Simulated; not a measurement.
Molecular dynamics, with input and output: Zn2OF2

- system: Zn2OF2
- method: RKS PBE-d3bjatm/6-31G*

The geometry comes from this level: PBE0-D4/def2-SVP. Figures and captions count atoms from 1; the log counts them from 0 in places.

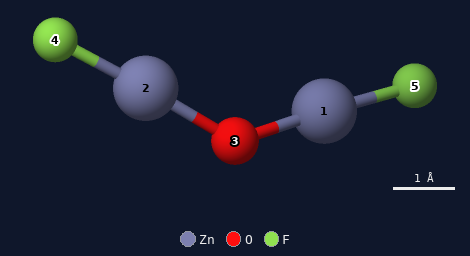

*The structure as given in the input (ball-and-stick view, seen at a tilt; atoms are numbered from 1 in the order of the input). Sticks mark near contacts.*

Summary

| quantity | value |
| --- | --- |
| outcome | finished |
| mean temperature over the second half | 877 K |
| trajectory | 15 steps, 7.5 fs |
| ensemble | nvt_langevin |
| temperature in the input | 1500 K |
| time step | 0.5 fs |
| potential energy (last step) | −104283.3645 eV |
| mean-field energy (last step) | −104283.2904 eV |
| dispersion energy (last step) | −0.0741 eV |
| SCF solution under orbital rotations (last step) | stable |
| largest force (length of the vector) (last step) | 1.371 eV/Å |
| dipole moment (last step) | 0.35 D |
| hardware | 4 threads of Arm Neoverse V2, 23 GiB of memory available, shared host |
| wall time | 18 s (CPU time 68 s) |
| peak memory | 0.42 GiB |

Notes

So short a trajectory is not equilibrated. The logged temperature at the start can lie below the typed one, since it is counted over all degrees of freedom. The temperature stays far from the 1500 K of the thermostat over the second half: the run isn't equilibrated.

Input
```yaml
crystal:
  periodic: [false, false, false]
  atoms:
    - {symbol: Zn, position_ang: [-0.488195, 1.315342, 0.766562]}
    - {symbol: Zn, position_ang: [0.519589, -1.181539, -0.943435]}
    - {symbol: O, position_ang: [0.115300, 0.491599, -0.649871]}
    - {symbol: F, position_ang: [0.940676, -2.825049, -1.307213]}
    - {symbol: F, position_ang: [-1.087370, 2.199648, 2.133956]}
basis:
  gaussian: {orbitals: "6-31G*"}
hamiltonian: {xc: {name: PBE}, dispersion: d3bjatm}
md: {timestep: 0.5 fs, n_steps: 15, ensemble: nvt_langevin, temperature: 1500, initial_velocities: maxwell_boltzmann, friction: 0.01, seed: 252}
scf: {omitted_lower_state_checks: [starts]}
```

Launch command:
```bash
dft run in.yaml --threads 4 --pin off --events-out ev --progress --plain --max-ram 3916MiB
```

Output
```
Functional definition: PBE
  name "PBE"
  cite "Perdew, Burke & Ernzerhof, Phys. Rev. Lett. 77, 3865 (1996) doi:10.1103/PhysRevLett.77.3865"
  parent pbe
  parameter kappa = 0.804
  parameter beta = 0.06672455060314922
  exchange = pbe_x(kappa = kappa, mu = beta*pi^2/3)
  correlation = pbe_c(beta = beta)
these checks for a lower state are left out or cut short: starts
1155 factors; their error is unknown
mean field evaluation 1: about -104264.6735 eV, gradient 1.1e2 eV
mean field evaluation 2: about -104105.6623 eV, gradient 2.8e2 eV
mean field evaluation 4: about -104281.5940 eV, gradient 3.5e1 eV
mean field evaluation 8: about -104283.3910 eV, gradient 2.7e-1 eV
mean field evaluation 16: about -104283.3616 eV, gradient 1.6e-5 eV
mean field -104283.36164078 eV, -3832.3428544972 hartree, gradient 1.0e-5 eV, S^2 0.000000; 0 other end points of the search recorded, 0 dependent functions left out
the calculation of the forces begins
reference -104283.36169497 eV, -3832.3428564886 hartree; 43, 43 occupied and 74, 74 virtual orbitals, 1155 factors
md step     0: t =     0.00 fs  T =  1200.0 K  F+E_penalty+E_count = -104283.43652770 eV  E_kin = 0.775560 eV  (27 SCF iters)
these checks for a lower state are left out or cut short: starts, cluster_reference, orbital_swaps, neighbouring_geometries, increment
1155 factors; their error is unknown
mean field -104283.35766624 eV, -3832.3427084356 hartree, gradient 4.5e-5 eV, S^2 0.000000; 0 other end points of the search recorded, 0 dependent functions left out
[... from here on the field's lines of each further geometry are left out, up to the last ...]
md step     1: t =     0.50 fs  T =  1260.4 K  F+E_penalty+E_count = -104283.43249029 eV  E_kin = 0.814627 eV  (27 SCF iters)
md step     2: t =     1.00 fs  T =  1272.5 K  F+E_penalty+E_count = -104283.42760134 eV  E_kin = 0.822404 eV  (27 SCF iters)
md step     3: t =     1.50 fs  T =  1311.7 K  F+E_penalty+E_count = -104283.42226927 eV  E_kin = 0.847784 eV  (27 SCF iters)
md step     4: t =     2.00 fs  T =  1171.2 K  F+E_penalty+E_count = -104283.41679890 eV  E_kin = 0.756953 eV  (27 SCF iters)
md step     5: t =     2.50 fs  T =  1116.1 K  F+E_penalty+E_count = -104283.41069421 eV  E_kin = 0.721310 eV  (28 SCF iters)
md step     6: t =     3.00 fs  T =   929.9 K  F+E_penalty+E_count = -104283.40428640 eV  E_kin = 0.601003 eV  (27 SCF iters)
md step     7: t =     3.50 fs  T =   919.9 K  F+E_penalty+E_count = -104283.39855336 eV  E_kin = 0.594540 eV  (27 SCF iters)
md step     8: t =     4.00 fs  T =   905.9 K  F+E_penalty+E_count = -104283.39305824 eV  E_kin = 0.585488 eV  (27 SCF iters)
md step     9: t =     4.50 fs  T =   843.2 K  F+E_penalty+E_count = -104283.38773785 eV  E_kin = 0.544952 eV  (27 SCF iters)
md step    10: t =     5.00 fs  T =   854.6 K  F+E_penalty+E_count = -104283.38313670 eV  E_kin = 0.552341 eV  (25 SCF iters)
md step    11: t =     5.50 fs  T =   837.6 K  F+E_penalty+E_count = -104283.37956616 eV  E_kin = 0.541361 eV  (25 SCF iters)
md step    12: t =     6.00 fs  T =   868.0 K  F+E_penalty+E_count = -104283.37637997 eV  E_kin = 0.560987 eV  (25 SCF iters)
md step    13: t =     6.50 fs  T =   879.9 K  F+E_penalty+E_count = -104283.37238977 eV  E_kin = 0.568698 eV  (28 SCF iters)
md step    14: t =     7.00 fs  T =   943.5 K  F+E_penalty+E_count = -104283.36821239 eV  E_kin = 0.609772 eV  (28 SCF iters)
the calculation of the forces begins
reference -104283.29037991 eV, -3832.3402357087 hartree; 43, 43 occupied and 74, 74 virtual orbitals, 1155 factors
these checks for a lower state are left out or cut short: starts
1155 factors; their error is unknown
mean field -104283.29032557 eV, -3832.3402337116 hartree, gradient 1.3e-5 eV, S^2 0.000000; 0 other end points of the search recorded, 0 dependent functions left out
the calculation of the forces begins
reference -104283.29037991 eV, -3832.3402357087 hartree; 43, 43 occupied and 74, 74 virtual orbitals, 1155 factors
md step    15: t =     7.50 fs  T =   883.5 K  F+E_penalty+E_count = -104283.36440678 eV  E_kin = 0.571012 eV  (12 SCF iters)
```

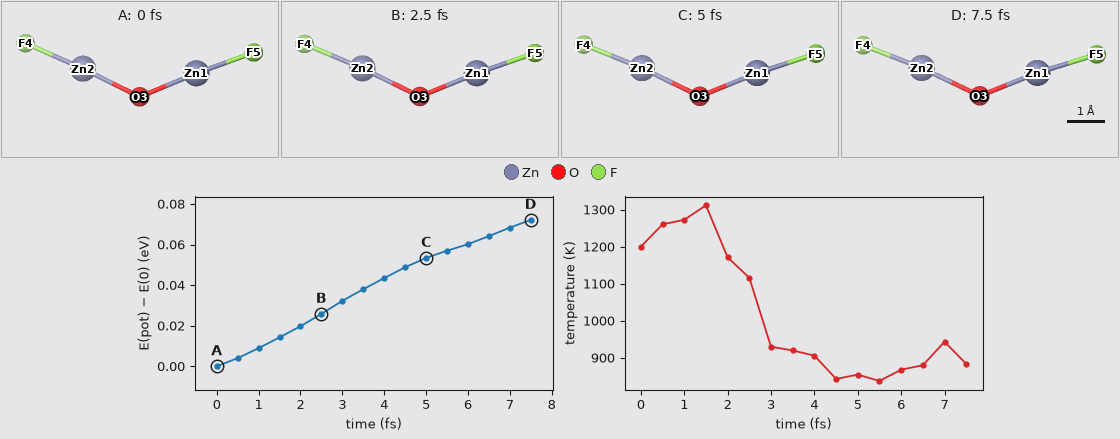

*Frames of the molecular dynamics (ball-and-stick, seen at an oblique angle) above the curves, on which the letters mark them.*

The trajectory kept here has 16 frames over 7.5 fs. The temperature starts at 1200 K, ranges from 838 to 1312 K and averages 877 K over the second half. The potential energy ends 0.072 eV above its first value. After an unweighted best fit of the last frame on the first, the root-mean-square displacement is 0.06 Å.

```
Total energy: -104283.36446112 eV, -3832.3429581430 hartree
Atom 0 at    -0.503953     1.331648     0.764631 Å, force    -0.187717     0.214578     0.496602 eV/Å
Atom 1 at     0.537530    -1.237055    -0.929120 Å, force    -0.131422     0.411236     0.196044 eV/Å
Atom 2 at     0.132894     0.465833    -0.626315 Å, force     0.023654    -0.551983     0.193148 eV/Å
Atom 3 at     0.978704    -2.865808    -1.344088 Å, force    -0.181125     0.677072     0.157621 eV/Å
Atom 4 at    -1.123099     2.313967     2.097523 Å, force     0.476609    -0.750903    -1.043415 eV/Å
Dipole moment:     0.012925     0.005716    -0.070581 e Å
Checks for a lower state left out: starts
```

Trajectory as extended XYZ (Å, eV, eV/Å), 16 frames, from step=0 to step=15
```
5
Properties=species:S:1:pos:R:3:forces:R:3 step=0 time_fs=0.0 energy=-104283.43653 temperature=1200.0
Zn   -0.4882    1.3153    0.7666   -0.0566  -0.0548   0.2101
Zn    0.5196   -1.1815   -0.9434   -0.0013  -0.1920   0.1162
O     0.1153    0.4916   -0.6499   -0.0161  -0.0688   0.0910
F     0.9407   -2.8250   -1.3072   -0.1478   0.6157   0.1050
F    -1.0874    2.1996    2.1340    0.2218  -0.3001  -0.5222
5
Properties=species:S:1:pos:R:3:forces:R:3 step=1 time_fs=0.5 energy=-104283.43249 temperature=1260.4
Zn   -0.4895    1.3175    0.7659   -0.0810  -0.0204   0.2641
Zn    0.5210   -1.1852   -0.9419   -0.0154  -0.1287   0.1233
O     0.1149    0.4908   -0.6481    0.0028  -0.1421   0.0750
F     0.9445   -2.8276   -1.3103   -0.1525   0.6281   0.1115
F    -1.0913    2.2075    2.1321    0.2461  -0.3369  -0.5739
5
Properties=species:S:1:pos:R:3:forces:R:3 step=2 time_fs=1.0 energy=-104283.42760 temperature=1272.5
Zn   -0.4908    1.3197    0.7654   -0.1049   0.0135   0.3164
Zn    0.5223   -1.1891   -0.9406   -0.0275  -0.0724   0.1302
O     0.1149    0.4895   -0.6463    0.0155  -0.2004   0.0694
F     0.9483   -2.8303   -1.3135   -0.1570   0.6384   0.1173
F    -1.0953    2.2157    2.1306    0.2740  -0.3791  -0.6332
5
Properties=species:S:1:pos:R:3:forces:R:3 step=3 time_fs=1.5 energy=-104283.42227 temperature=1311.7
Zn   -0.4921    1.3219    0.7651   -0.1223   0.0390   0.3529
Zn    0.5235   -1.1931   -0.9394   -0.0370  -0.0252   0.1350
O     0.1153    0.4880   -0.6448    0.0219  -0.2463   0.0756
F     0.9521   -2.8331   -1.3170   -0.1624   0.6514   0.1239
F    -1.0991    2.2241    2.1290    0.2998  -0.4189  -0.6873
5
Properties=species:S:1:pos:R:3:forces:R:3 step=4 time_fs=2.0 energy=-104283.41680 temperature=1171.2
Zn   -0.4933    1.3239    0.7650   -0.1337   0.0571   0.3759
Zn    0.5248   -1.1971   -0.9383   -0.0471   0.0235   0.1399
O     0.1159    0.4868   -0.6434    0.0282  -0.2952   0.0832
F     0.9556   -2.8361   -1.3205   -0.1682   0.6669   0.1311
F    -1.1025    2.2323    2.1269    0.3207  -0.4523  -0.7302
5
Properties=species:S:1:pos:R:3:forces:R:3 step=5 time_fs=2.5 energy=-104283.41069 temperature=1116.1
Zn   -0.4944    1.3257    0.7649   -0.1469   0.0791   0.4031
Zn    0.5258   -1.2010   -0.9373   -0.0571   0.0722   0.1449
O     0.1166    0.4860   -0.6422    0.0362  -0.3492   0.0878
F     0.9585   -2.8394   -1.3235   -0.1746   0.6855   0.1387
F    -1.1056    2.2405    2.1251    0.3423  -0.4875  -0.7746
5
Properties=species:S:1:pos:R:3:forces:R:3 step=6 time_fs=3.0 energy=-104283.40429 temperature=929.9
Zn   -0.4953    1.3272    0.7647   -0.1615   0.1039   0.4336
Zn    0.5270   -1.2048   -0.9364   -0.0681   0.1219   0.1509
O     0.1174    0.4850   -0.6412    0.0432  -0.3984   0.0934
F     0.9610   -2.8428   -1.3260   -0.1790   0.6980   0.1444
F    -1.1083    2.2484    2.1235    0.3654  -0.5254  -0.8223
5
Properties=species:S:1:pos:R:3:forces:R:3 step=7 time_fs=3.5 energy=-104283.39855 temperature=919.9
Zn   -0.4961    1.3283    0.7648   -0.1692   0.1210   0.4502
Zn    0.5284   -1.2086   -0.9355   -0.0788   0.1684   0.1572
O     0.1187    0.4836   -0.6401    0.0444  -0.4324   0.1067
F     0.9632   -2.8457   -1.3281   -0.1807   0.7016   0.1478
F    -1.1103    2.2560    2.1219    0.3844  -0.5585  -0.8618
5
Properties=species:S:1:pos:R:3:forces:R:3 step=8 time_fs=4.0 energy=-104283.39306 temperature=905.9
Zn   -0.4971    1.3291    0.7652   -0.1718   0.1335   0.4565
Zn    0.5296   -1.2123   -0.9345   -0.0885   0.2119   0.1626
O     0.1202    0.4823   -0.6390    0.0428  -0.4613   0.1243
F     0.9652   -2.8486   -1.3302   -0.1824   0.7043   0.1510
F    -1.1119    2.2637    2.1200    0.3999  -0.5884  -0.8944
5
Properties=species:S:1:pos:R:3:forces:R:3 step=9 time_fs=4.5 energy=-104283.38774 temperature=843.2
Zn   -0.4984    1.3297    0.7653   -0.1729   0.1451   0.4606
Zn    0.5306   -1.2159   -0.9335   -0.0951   0.2442   0.1657
O     0.1219    0.4808   -0.6380    0.0393  -0.4836   0.1424
F     0.9670   -2.8516   -1.3322   -0.1850   0.7109   0.1551
F    -1.1134    2.2713    2.1177    0.4138  -0.6165  -0.9238
5
Properties=species:S:1:pos:R:3:forces:R:3 step=10 time_fs=5.0 energy=-104283.38314 temperature=854.6
Zn   -0.4995    1.3302    0.7654   -0.1720   0.1527   0.4605
Zn    0.5315   -1.2196   -0.9326   -0.1018   0.2767   0.1702
O     0.1236    0.4789   -0.6367    0.0349  -0.4998   0.1590
F     0.9689   -2.8543   -1.3340   -0.1860   0.7105   0.1571
F    -1.1148    2.2785    2.1151    0.4249  -0.6401  -0.9468
5
Properties=species:S:1:pos:R:3:forces:R:3 step=11 time_fs=5.5 energy=-104283.37957 temperature=837.6
Zn   -0.5006    1.3307    0.7656   -0.1681   0.1545   0.4533
Zn    0.5326   -1.2233   -0.9320   -0.1106   0.3159   0.1781
O     0.1253    0.4765   -0.6349    0.0314  -0.5145   0.1719
F     0.9711   -2.8567   -1.3357   -0.1844   0.7006   0.1562
F    -1.1162    2.2852    2.1119    0.4316  -0.6565  -0.9595
5
Properties=species:S:1:pos:R:3:forces:R:3 step=12 time_fs=6.0 energy=-104283.37638 temperature=868.0
Zn   -0.5017    1.3310    0.7656   -0.1653   0.1575   0.4484
Zn    0.5339   -1.2268   -0.9315   -0.1168   0.3431   0.1843
O     0.1270    0.4737   -0.6329    0.0265  -0.5195   0.1840
F     0.9733   -2.8589   -1.3377   -0.1830   0.6920   0.1555
F    -1.1178    2.2920    2.1084    0.4386  -0.6731  -0.9722
5
Properties=species:S:1:pos:R:3:forces:R:3 step=13 time_fs=6.5 energy=-104283.37239 temperature=879.9
Zn   -0.5027    1.3312    0.7654   -0.1697   0.1724   0.4594
Zn    0.5352   -1.2302   -0.9309   -0.1221   0.3662   0.1888
O     0.1289    0.4709   -0.6308    0.0225  -0.5246   0.1930
F     0.9753   -2.8611   -1.3400   -0.1818   0.6848   0.1556
F    -1.1195    2.2990    2.1053    0.4510  -0.6988  -0.9968
5
Properties=species:S:1:pos:R:3:forces:R:3 step=14 time_fs=7.0 energy=-104283.36821 temperature=943.5
Zn   -0.5034    1.3313    0.7651   -0.1788   0.1942   0.4792
Zn    0.5364   -1.2337   -0.9301   -0.1273   0.3904   0.1931
O     0.1309    0.4683   -0.6286    0.0223  -0.5371   0.1945
F     0.9772   -2.8634   -1.3422   -0.1810   0.6791   0.1562
F    -1.1213    2.3065    2.1017    0.4648  -0.7266  -1.0229
5
Properties=species:S:1:pos:R:3:forces:R:3 step=15 time_fs=7.5 energy=-104283.36441 temperature=883.5
Zn   -0.5040    1.3316    0.7646   -0.1877   0.2146   0.4966
Zn    0.5375   -1.2371   -0.9291   -0.1314   0.4112   0.1960
O     0.1329    0.4658   -0.6263    0.0237  -0.5520   0.1931
F     0.9787   -2.8658   -1.3441   -0.1811   0.6771   0.1576
F    -1.1231    2.3140    2.0975    0.4766  -0.7509  -1.0434
```
